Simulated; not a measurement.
System: Zn5CdTe6, space group P-4m2 (No. 115), 12 atoms in the cell.

```
Zn Cd Te
1.0
     4.41486    0.00000    0.00000
     0.00000    4.41486    0.00000
     0.00000    0.00000   18.80934
Zn Cd Te
5 1 6
Direct
  0.50000 0.50000 0.17526
  0.00000 0.00000 0.33764
  0.50000 0.50000 0.50000
  0.00000 0.00000 0.66236
  0.50000 0.50000 0.82474
  0.00000 0.00000 0.00000
  0.50000 0.00000 0.25648
  0.00000 0.50000 0.41882
  0.50000 0.00000 0.58118
  0.00000 0.50000 0.74352
  0.50000 0.00000 0.90539
  0.00000 0.50000 0.09461
```

DFT PBE, scalar-relativistic, plane waves, PAW, no spin polarisation, 6×6×2 k mesh, 420 eV cutoff.

What does the calculation give for the electronic structure? The path is Γ–X–M–Γ–Z–R–A–Z|X–R|M–A.

A semiconductor. The gap along this path is 0.93 eV and direct: both edges lie at Γ. Two bands meet at the valence-band top at Γ: it is doubly degenerate (spin aside). The next level lies only 0.05 eV lower. The top valence band spans 2.0 eV and the lowest conduction band 2.0 eV. The direct gaps are 1.85 eV at Z, 4.59 eV at A and 2.18 eV at R.

The structure is an invented one, so it need not be a known or stable phase. Spin-orbit coupling is left out, which matters for Te.

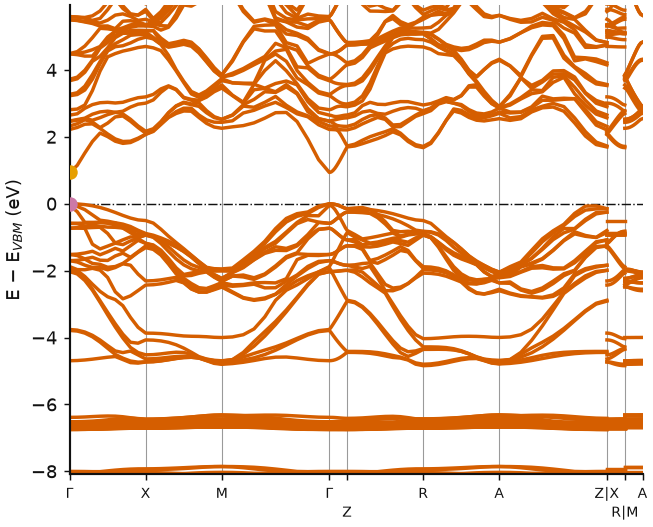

Band structure. Energies are counted from the top of the valence band.

Time and hardware: the PBE single point behind this (12 atoms in its input) needed 6.8 min of wall time on one thread of Intel Xeon Platinum 8259CL (Skylake/Cascade Lake), with a peak memory of 2.2 GiB. Command: `dft run input.yaml --threads 1 --pin off --max-ram 2560MiB --backend cpu --events-out ev --progress --plain --runs-dir out`. The host was shared, so the time is rough. The program was a development build.
